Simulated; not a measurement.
# CH₄ClNO: single-point calculation

CH₄ClNO, SMILES Cl.NC=O, computed with RKS PBE-D4/def2-TZVPPD.

The geometry: rigid move from PBE0-D4/def2-TZVP.

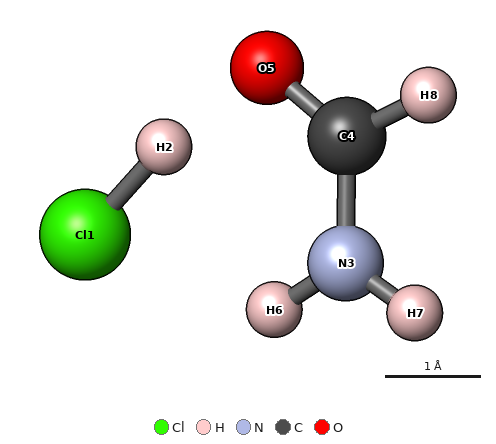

Fig. 1: The input geometry (ball-and-stick view, seen at a tilt; atoms are numbered from 1 in the order of the input).

The input:
```yaml
crystal:
  periodic: [false, false, false]
  atoms:
    - {symbol: Cl, position_ang: [-0.247763, 0.288620, -2.612822]}
    - {symbol: H, position_ang: [0.544978, -0.144212, -1.614156]}
    - {symbol: N, position_ang: [-0.669946, 0.269397, 0.599306]}
    - {symbol: C, position_ang: [0.539243, -0.292446, 0.651656]}
    - {symbol: O, position_ang: [1.239105, -0.551388, -0.316693]}
    - {symbol: H, position_ang: [-1.072043, 0.514577, -0.295846]}
    - {symbol: H, position_ang: [-1.185469, 0.451714, 1.440598]}
    - {symbol: H, position_ang: [0.885496, -0.519985, 1.671388]}
basis:
  gaussian: {orbitals: "def2-TZVPPD.json"}
hamiltonian: {xc: pbe, dispersion: d4}
```

Launched with:
```bash
dft run in.yaml --threads 4 --pin off --events-out ev --progress --plain --max-ram 9574MiB
```

Output:
```
Functional definition: PBE
  name "PBE"
  cite "Perdew, Burke & Ernzerhof, Phys. Rev. Lett. 77, 3865 (1996) doi:10.1103/PhysRevLett.77.3865"
  parent pbe
  parameter kappa = 0.804
  parameter beta = 0.06672455060314922
  exchange = pbe_x(kappa = kappa, mu = beta*pi^2/3)
  correlation = pbe_c(beta = beta)
1097 factors; their error is unknown
mean field evaluation 1: about -17146.3564 eV, gradient 6.8e1 eV
mean field evaluation 2: about -17122.5311 eV, gradient 1.3e2 eV
mean field evaluation 4: about -17154.3431 eV, gradient 1.5e1 eV
mean field evaluation 8: about -17154.7603 eV, gradient 8.6e-2 eV
mean field evaluation 16: about -17154.7399 eV, gradient 8.6e-5 eV
mean field -17154.73986811 eV, -630.4250622527 hartree, gradient 8.6e-5 eV, S^2 0.000000; 0 other end points of the search recorded, 0 dependent functions left out
reference -17154.73992808 eV, -630.4250644567 hartree; 21, 21 occupied and 212, 212 virtual orbitals, 1097 factors
Total energy: -17154.86434038 eV, -630.4296365245 hartree
```

Results in brief:

| quantity | value |
| --- | --- |
| outcome | converged |
| total energy | −17154.8643 eV |
| mean-field energy | −17154.7399 eV |
| dispersion energy | −0.1244 eV |
| SCF solution under orbital rotations | stable |
| hardware | 4 threads of Arm Neoverse V2, 23 GiB of memory available, shared host |
| wall time | 1.3 s (CPU time 4.6 s) |
| peak memory | 0.45 GiB |
